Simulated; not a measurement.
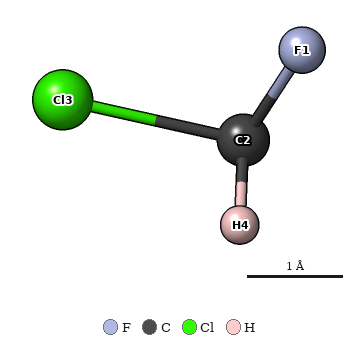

The input geometry (ball-and-stick view, seen at a tilt; atoms are numbered from 1 in the order of the input). Bond lengths as drawn: C–Cl 1.96 Å, C–F 1.43 Å and C–H 1.11 Å.

## Single-point calculation, with input and output: CHClF (charge −1)

The run: single-point calculation of CHClF, charge −1. Method and program: RKS wB97M-V/def2-TZVPPD.

The geometry comes from this level: PBE0-D4/def2-TZVPD.

The input:
```yaml
crystal:
  periodic: [false, false, false]
  atoms:
    - {symbol: F, position_ang: [-0.598823, 0.890159, 0.917548]}
    - {symbol: C, position_ang: [-0.585408, -0.004854, -0.191927]}
    - {symbol: Cl, position_ang: [0.799830, -1.292263, 0.314744]}
    - {symbol: H, position_ang: [0.064043, 0.554394, -0.901642]}
basis:
  gaussian: {orbitals: "def2-TZVPPD.json"}
total_charge: -1
hamiltonian: {xc: {name: wB97M-V}}
```

Hardware: 2 threads of Intel Xeon, 15 GiB of memory available, shared host.

Launched with:
```bash
dft run in.yaml --threads 2 --pin off --events-out ev --progress --plain --max-ram 4352MiB
```

Output:
```
Functional definition: wB97M-V
  name "wB97M-V"
  cite "Mardirossian & Head-Gordon, J. Chem. Phys. 144, 214110 (2016) doi:10.1063/1.4952647"
  cite "Becke, J. Chem. Phys. 107, 8554 (1997) doi:10.1063/1.475007"
  cite "Vydrov & Van Voorhis, J. Chem. Phys. 133, 244103 (2010) doi:10.1063/1.3521275"
  # Of w^i u^j: cxij and so on, Table III.
  parameter omega = 0.3/bohr
  parameter cx = 0.15
  parameter cx01 = 1.007
  parameter cx10 = 0.259
  parameter css00 = 0.443
  parameter css04 = -1.437
  parameter css10 = -4.535
  parameter css20 = -3.390
  parameter css43 = 4.278
  parameter cos00 = 1.000
  parameter cos10 = 1.358
  parameter cos20 = 2.924
  parameter cos21 = -8.812
  parameter cos60 = -1.390
  parameter cos61 = 9.142
  parameter b = 6.0
  parameter c = 0.01
  gx(w, u) = 1 - cx + cx01*u + cx10*w
  gss(w, u) = css00 + css04*u^4 + css10*w + css20*w^2 + css43*w^4*u^3
  gos(w, u) = cos00 + cos10*w + (cos20 + cos21*u)*w^2 + (cos60 + cos61*u)*w^6
  exchange = spin_sum(e_x_unif_sr(omega)*gx(b97_w, b97_u_x)) + cx*exact_x_sr(omega) + exact_x_lr(omega)
  correlation = spin_sum(e_c_pw_mod_same_spin*gss(b97_w, b97_u_same))
      + integral(e_c_pw_mod_opposite_spin*gos(b97_w_opposite, b97_u_opposite)) + vv10(b, c)
757 factors; their error is unknown
180 factors; integrals over basis functions are off by at most 3.3e-5 eV
mean field evaluation 1: about -16290.7564 eV, gradient 2.8e1 eV
mean field evaluation 2: about -16291.1632 eV, gradient 2.8e1 eV
mean field evaluation 4: about -16292.1975 eV, gradient 1.3e0 eV
mean field evaluation 8: about -16292.2120 eV, gradient 9.2e-2 eV
mean field evaluation 16: about -16292.2285 eV, gradient 3.7e-4 eV
mean field -16292.22854866 eV, -598.7283558940 hartree, gradient 3.6e-5 eV, S^2 0.000000; 0 other end points of the search recorded, 0 dependent functions left out
reference -16292.22860271 eV, -598.7283578804 hartree; 17, 17 occupied and 128, 128 virtual orbitals, 757 factors
Total energy: -16292.22860271 eV, -598.7283578804 hartree
```

Key numbers:

```csv
quantity,value
outcome,converged
total energy,−16292.2286 eV
SCF solution under orbital rotations,stable
wall time,3.5 s (CPU time 6.6 s)
peak memory,0.32 GiB
```
